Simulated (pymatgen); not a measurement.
# Simulated X-ray powder pattern of Co₃P₂H₁₆O₁₆

Co₃P₂H₁₆O₁₆, monoclinic, space group C2/m (No. 12); a = 10.124 Å, b = 13.398 Å, c = 4.702 Å and β = 104.9° (computed by DFT). What is shown is a simulation from the crystal structure: Co Kα₁ radiation (1.7890 Å), from 5° to 45°, kinematic theory, the atoms at rest. Lines under 1 % of the strongest are left out.

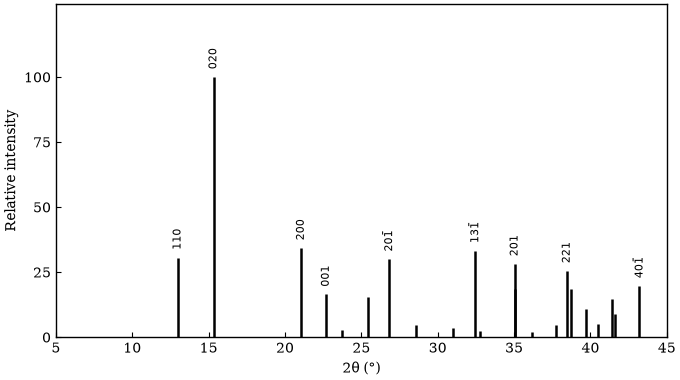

(020) dominates at 2θ = 15.35° (d = 6.699 Å). The next strongest, (200) at 21.07°, reaches 34 % of it. (311̄) and (201) lie only 0.03° apart near 35.0°, so a laboratory diffractometer would show them as one peak. h + k is even for every line, because the cell is C-centred.

The nine strongest lines:

| 2θ (°) | d (Å) | hkl | planes | relative intensity |
| --- | --- | --- | --- | --- |
| 13.00 | 7.901 | 110 | 4 | 31 |
| 15.35 | 6.699 | 020 | 2 | 100 |
| 21.07 | 4.891 | 200 | 2 | 34 |
| 26.79 | 3.862 | 201̄ | 2 | 30 |
| 32.43 | 3.203 | 131̄ | 4 | 33 |
| 35.07 | 2.969 | 201 | 2 | 28 |
| 38.48 | 2.714 | 221 | 4 | 25 |
| 38.76 | 2.696 | 041 | 4 | 19 |
| 43.19 | 2.431 | 401̄ | 2 | 20 |

The run (pymatgen, X-ray powder pattern, Co3P2H16O16) took 3.1 s on 1 thread of Arm Neoverse N1, shared host.
